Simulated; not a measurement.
# Optical absorption of BP by r²SCAN, PBE and PBEsol

BP in the cubic space group F4̄3m; a = 4.538 Å. The same cell was run with r²SCAN, PBE and PBEsol on 12 × 12 × 12 k-points with the bands interpolated in between, for independent particles. The plot shows ε₂.

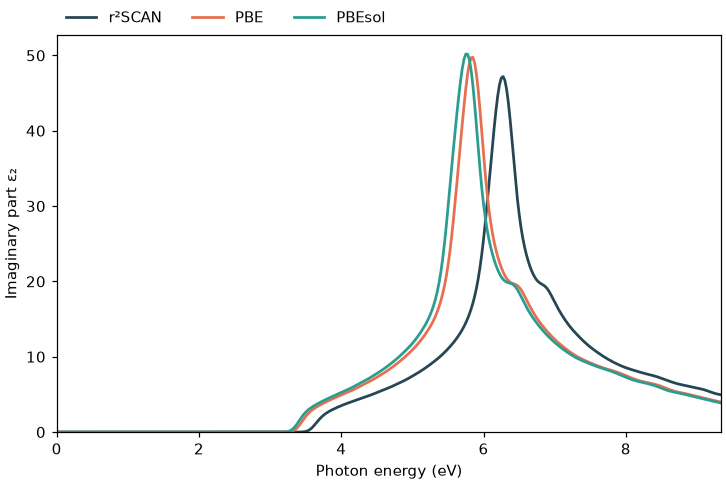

| functional | smallest vertical gap (eV) | ε∞ | one peak of ε₂ (eV) |
| --- | --- | --- | --- |
| r²SCAN | 3.60 | 8.82 | 6.3 |
| PBE | 3.40 | 9.49 | 5.8 |
| PBEsol | 3.36 | 9.72 | 5.8 |

r²SCAN opens the widest vertical gap, 3.60 eV, 0.24 eV more than PBEsol, and has the lowest ε∞. Moved up by 0.50 eV, the curve of PBEsol stays within 9 % of the tallest peak from that of r²SCAN. Excitons are missing, so measured absorption is stronger near its onset. Local fields are left out. With r²SCAN the smallest gap of all, 1.41 eV, is indirect; the weak absorption that sets in there needs phonons and is missing here. All of these functionals as a rule give too small a gap.

Unless a measurement is named, the values are calculated.

What the underlying runs cost (SCF, optical response and bands, BP, 2 atoms, k-mesh 8×8×8, dense mesh 12×12×12), all on 4 threads of Intel Xeon Platinum 8375C at 2.90GHz (Ice Lake), shared host:

| level | cutoff | wall time |
| --- | --- | --- |
| PBEsol | 420 eV | 2.9 s |
| r2SCAN | 500 eV | 4.2 s |
| PBE | 420 eV | 2.9 s |
